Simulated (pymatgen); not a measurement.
# Powder pattern of GaAs

GaAs is cubic, space group F4̄3m (No. 216). The X-ray powder pattern was calculated from the crystal structure from 0° to 50° for Mo Kα₁ radiation (0.7093 Å) (kinematic theory, neutral, spherical atoms, the atoms at rest). Lines under 0.5 % of the strongest are left out. Each line is drawn as a peak 0.20° wide.

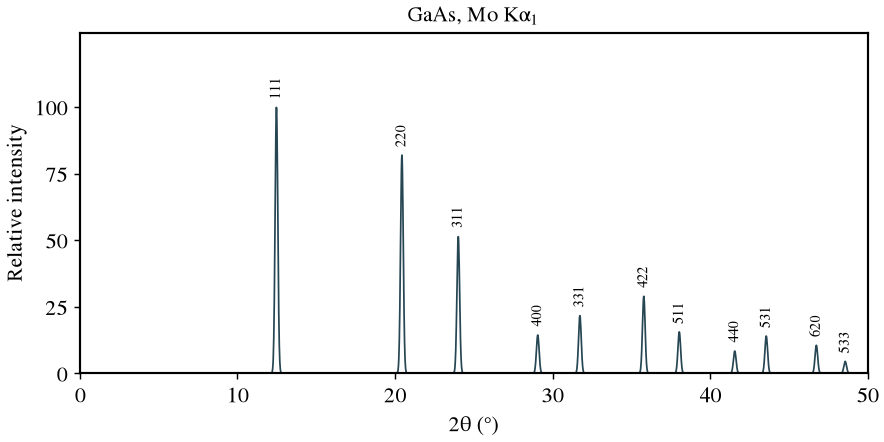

**Where would the line at 20.44° stand with Co Kα radiation (1.79026 Å)?** The spacing stays at 1.999 Å, so sin θ = 1.79026 / (2 × 1.999) = 0.4478 and 2θ = 53.2°.

**Which spacing of lattice planes gives the strongest line?** d = λ / (2 sin θ) = 0.7093 / (2 × sin 6.240°) = 3.263 Å; the planes are (111).

**The line at 20.44° is (220). How long is the edge of the cubic cell?** a = d√8 = 1.999 × 2.828 = 5.65 Å.

Measured cost: 2.3 s on 1 thread of Arm Neoverse N1, shared host (pymatgen, X-ray powder pattern, GaAs).
